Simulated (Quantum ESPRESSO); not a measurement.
# Neighbours in AlPt, shell by shell

AlPt (space group P2₁3, No. 198); a = 4.865 Å. The picture shows the structure after relaxing cell and atoms with PBEsol in Quantum ESPRESSO.

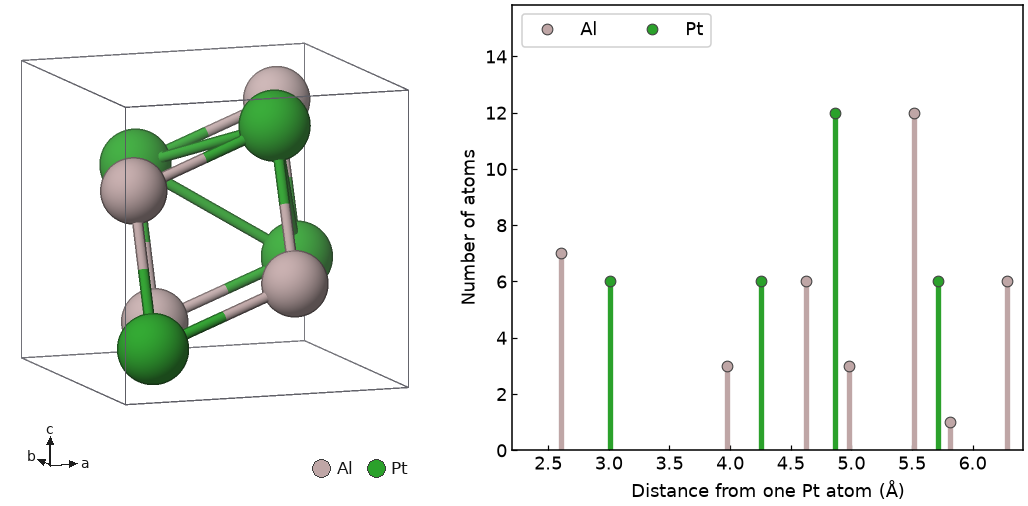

Counting outward from one Pt, the atoms come in shells: 7 Al at 2.60 Å, 6 Pt at 3.01 Å, 3 Al at 3.98 Å and 6 Pt at 4.26 Å. These are the distances at which a pair distribution function of the crystal peaks. The nearest other Pt atoms lie 3.01 Å away, 1.15 times as far as the first shell.

| distance (Å) | element | atoms |
| --- | --- | --- |
| 2.603 | Al | 7 |
| 3.005 | Pt | 6 |
| 3.977 | Al | 3 |
| 4.257 | Pt | 6 |
| 4.630 | Al | 6 |
| 4.862 | Pt | 12 |
| 4.982 | Al | 3 |
| 5.517 | Al | 12 |
| 5.718 | Pt | 6 |
| 5.816 | Al | 1 |
| 6.280 | Al | 6 |

Measured cost: 86 s on 8 MPI ranks of Arm Neoverse V1, shared host (Quantum ESPRESSO's pw.x, cell relaxation, PBEsol, AlPt, 8 atoms, k-mesh 6×6×6, cutoff 612.3 eV).

[This study's Quantum ESPRESSO runs used version 7.5.]
